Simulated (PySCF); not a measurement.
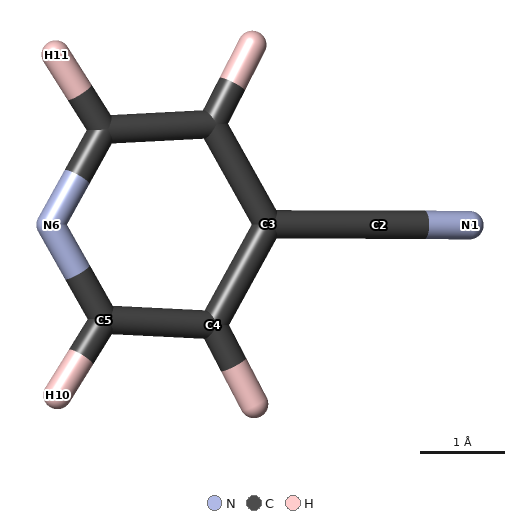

Fig. 1: The structure as given in the input (stick view, seen at a tilt; atoms are numbered from 1 in the order of the input). Bond lengths as drawn: C–C 1.39 to 1.42 Å, C–H 1.08 Å and C–N 1.15 to 1.32 Å.

## Single-point calculation of C6H4N2

C6H4N2, SMILES N#Cc1ccncc1, computed with BHLYP/6-31G*, RKS (PySCF 2.14.0).

The geometry comes from this level: GFN2-xTB.

### What the program printed
```
PySCF version 2.14.0

[INPUT] num. atoms = 12
[INPUT] num. electrons = 54
[INPUT] charge = 0
[INPUT] spin (= nelec alpha-beta = 2S) = 0
[INPUT] symmetry False subgroup None
[INPUT] Mole.unit = angstrom
[INPUT] Symbol           X                Y                Z      unit          X                Y                Z       unit  Magmom
[INPUT]  1 N      1.709540000000  -0.991400000000   2.777020000000 AA    3.230562398989  -1.873474479894   5.247807242440 Bohr   0.0
[INPUT]  2 C      1.133560000000  -0.663330000000   1.842990000000 AA    2.142117945762  -1.253512030208   3.482746350312 Bohr   0.0
[INPUT]  3 C      0.422950000000  -0.250030000000   0.688970000000 AA    0.799259664385  -0.472488222925   1.301964608042 Bohr   0.0
[INPUT]  4 C      0.308730000000   1.105710000000   0.378260000000 AA    0.583415146437   2.089489073193   0.714807803878 Bohr   0.0
[INPUT]  5 C     -0.396460000000   1.449350000000  -0.763780000000 AA   -0.749200819345   2.738874558638  -1.443335019420 Bohr   0.0
[INPUT]  6 N     -0.961920000000   0.563740000000  -1.565850000000 AA   -1.817765353742   1.065314205462  -2.959027652150 Bohr   0.0
[INPUT]  7 C     -0.851780000000  -0.719190000000  -1.266450000000 AA   -1.609630918382  -1.359072131526  -2.393243650455 Bohr   0.0
[INPUT]  8 C     -0.172260000000  -1.189220000000  -0.154220000000 AA   -0.325524222218  -2.247300101855  -0.291433562930 Bohr   0.0
[INPUT]  9 H      0.757380000000   1.855800000000   1.010880000000 AA    1.431240772223   3.506953741968   1.910286344800 Bohr   0.0
[INPUT] 10 H     -0.516590000000   2.485180000000  -1.051970000000 AA   -0.976213618689   4.696309570247  -1.987935191259 Bohr   0.0
[INPUT] 11 H     -1.331390000000  -1.402090000000  -1.954870000000 AA   -2.515962464985  -2.649566101991  -3.694168909129 Bohr   0.0
[INPUT] 12 H     -0.101750000000  -2.244520000000   0.059030000000 AA   -0.192279633174  -4.241528081109   0.111550533133 Bohr   0.0

nuclear repulsion = 304.675509087332
number of shells = 56
number of NR pGTOs = 232
number of NR cGTOs = 120
basis = 6-31g*
ecp = {}

******** <class 'pyscf.dft.rks.RKS'> ********
method = RKS
initial guess = minao
damping factor = 0
level_shift factor = 0
DIIS = <class 'pyscf.scf.diis.CDIIS'>
diis_start_cycle = 1
diis_space = 8
diis_damp = 0
SCF conv_tol = 1e-10
SCF conv_tol_grad = None
SCF max_cycles = 50
direct_scf = True
direct_scf_tol = 1e-13
XC library pyscf.dft.libxc version 7.0.0
    S. Lehtola, C. Steigemann, M. J.T. Oliveira, and M. A.L. Marques.,  SoftwareX 7, 1–5 (2018)
XC functionals = bhandhlyp
    Defined through Gaussian implementation.
radial grids:
    Treutler-Ahlrichs [JCP 102, 346 (1995); DOI:10.1063/1.469408] (M4) radial grids

becke partition: Becke, JCP 88, 2547 (1988); DOI:10.1063/1.454033
pruning grids: <function nwchem_prune>
grids dens level: 5
symmetrized grids: False
atomic radii adjust function: <function treutler_atomic_radii_adjust>
small_rho_cutoff = 0
Set gradient conv threshold to 1e-05
Initial guess from minao.
tot grids = 436256
init E= -342.077474628483
  HOMO = -0.288634622791439  LUMO = -0.098130005646146  gap/eV = 5.18389
cycle= 1 E= -340.243051864727  delta_E= 1.83  |g|= 0.503  |ddm|= 4.01
  HOMO = -0.308878114668248  LUMO = -0.0430076691582792  gap/eV = 7.23470
cycle= 2 E= -340.1741899238  delta_E= 0.0689  |g|= 0.795  |ddm|= 1.31
  HOMO = -0.330598490012028  LUMO = -0.0297767440866736  gap/eV = 8.18578
cycle= 3 E= -340.313716332163  delta_E= -0.14  |g|= 0.0638  |ddm|= 0.799
  HOMO = -0.331201868023365  LUMO = -0.0327451470248095  gap/eV = 8.12142
cycle= 4 E= -340.314424541189  delta_E= -0.000708  |g|= 0.0439  |ddm|= 0.0974
  HOMO = -0.330491512606042  LUMO = -0.0301904037164471  gap/eV = 8.17161
cycle= 5 E= -340.31486935381  delta_E= -0.000445  |g|= 0.00617  |ddm|= 0.0418
  HOMO = -0.3301889651808  LUMO = -0.0300959638848535  gap/eV = 8.16595
cycle= 6 E= -340.314876630964  delta_E= -7.28e-06  |g|= 0.00274  |ddm|= 0.00782
  HOMO = -0.330306521957325  LUMO = -0.0301074949356184  gap/eV = 8.16883
cycle= 7 E= -340.314878493105  delta_E= -1.86e-06  |g|= 0.000942  |ddm|= 0.00313
  HOMO = -0.330355805807497  LUMO = -0.0301297374593097  gap/eV = 8.16957
cycle= 8 E= -340.314878761754  delta_E= -2.69e-07  |g|= 0.000305  |ddm|= 0.00149
  HOMO = -0.33032292073707  LUMO = -0.0301210147433526  gap/eV = 8.16891
cycle= 9 E= -340.314878792188  delta_E= -3.04e-08  |g|= 0.000117  |ddm|= 0.000377
  HOMO = -0.33032621644768  LUMO = -0.0301160822142044  gap/eV = 8.16913
cycle= 10 E= -340.314878797234  delta_E= -5.05e-09  |g|= 2.72e-05  |ddm|= 0.000186
  HOMO = -0.330328735570071  LUMO = -0.0301203114857831  gap/eV = 8.16909
cycle= 11 E= -340.314878797594  delta_E= -3.59e-10  |g|= 1.38e-05  |ddm|= 4.65e-05
  HOMO = -0.33032891864719  LUMO = -0.0301198380716339  gap/eV = 8.16911
cycle= 12 E= -340.314878797687  delta_E= -9.36e-11  |g|= 1.61e-06  |ddm|= 2.93e-05
  HOMO = -0.330328888822605  LUMO = -0.0301198979114283  gap/eV = 8.16910
```

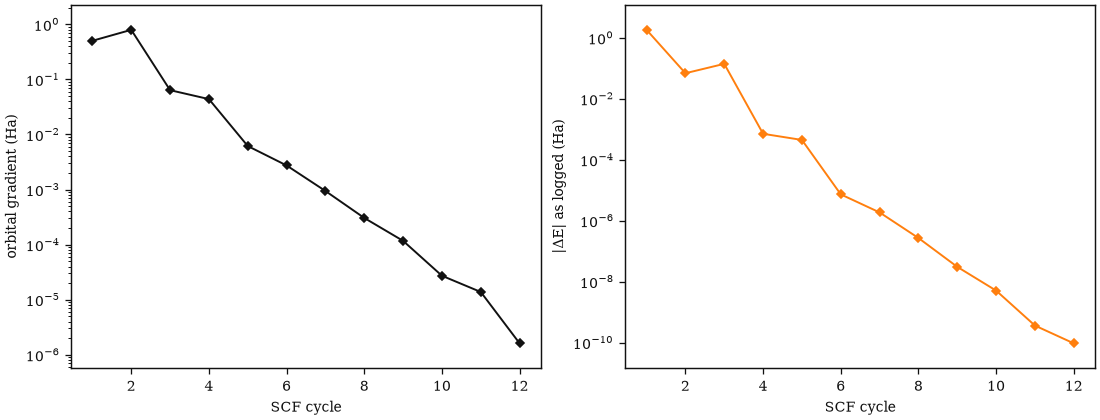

Fig. 2: Convergence of the self-consistent field: orbital gradient and size of the energy change against the SCF cycle. The residual falls almost steadily, with no more than small rises.

```
Extra cycle  E= -340.314878797688  delta_E= -6.82e-13  |g|= 1.2e-06  |ddm|= 3.72e-06
converged SCF energy = -340.314878797688
Final energy -340.3148787976878
```

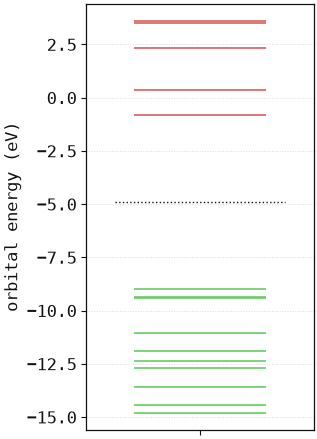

Fig. 3: Orbital energies near the frontier; the dotted line parts filled from empty levels, and levels within 0.02 eV of each other stand side by side. Highest filled −8.99 eV, lowest empty −0.82 eV, 8.17 eV apart.

This output came from the following input.

### Input (input.py)
```python
# N#Cc1ccncc1
from pyscf import gto, dft

molecule = gto.Mole()
molecule.atom = [
    ('N', (1.709540, -0.991400, 2.777020)),
    ('C', (1.133560, -0.663330, 1.842990)),
    ('C', (0.422950, -0.250030, 0.688970)),
    ('C', (0.308730, 1.105710, 0.378260)),
    ('C', (-0.396460, 1.449350, -0.763780)),
    ('N', (-0.961920, 0.563740, -1.565850)),
    ('C', (-0.851780, -0.719190, -1.266450)),
    ('C', (-0.172260, -1.189220, -0.154220)),
    ('H', (0.757380, 1.855800, 1.010880)),
    ('H', (-0.516590, 2.485180, -1.051970)),
    ('H', (-1.331390, -1.402090, -1.954870)),
    ('H', (-0.101750, -2.244520, 0.059030)),
]
molecule.verbose = 4
molecule.max_memory = 1860
molecule.spin = 0
molecule.basis = '6-31g*'
molecule.build()

calc0 = dft.RKS(molecule)
calc0.xc = 'bhandhlyp'
calc0.conv_tol = 1e-10
calc0.grids.level = 5
calc0.kernel()
if not calc0.converged:
    calc0 = calc0.newton().run(calc0.mo_coeff, calc0.mo_occ)

e_final = calc0.e_tot
print('Final energy', e_final)
```

Run as:
```bash
OMP_NUM_THREADS=1 python input.py
```

### Results in brief

| quantity | value |
| --- | --- |
| outcome | converged |
| total energy | −340.314879 hartree |
| basis functions | 120 |
| HOMO | −8.99 eV |
| LUMO | −0.82 eV |
| dipole moment | 2.06 D |
| hardware | 1 thread of Intel Xeon @ 2.50GHz (Skylake/Cascade Lake), 189 GiB of memory available, shared host |
| wall time | 79 s |
| peak memory | 0.68 GiB |
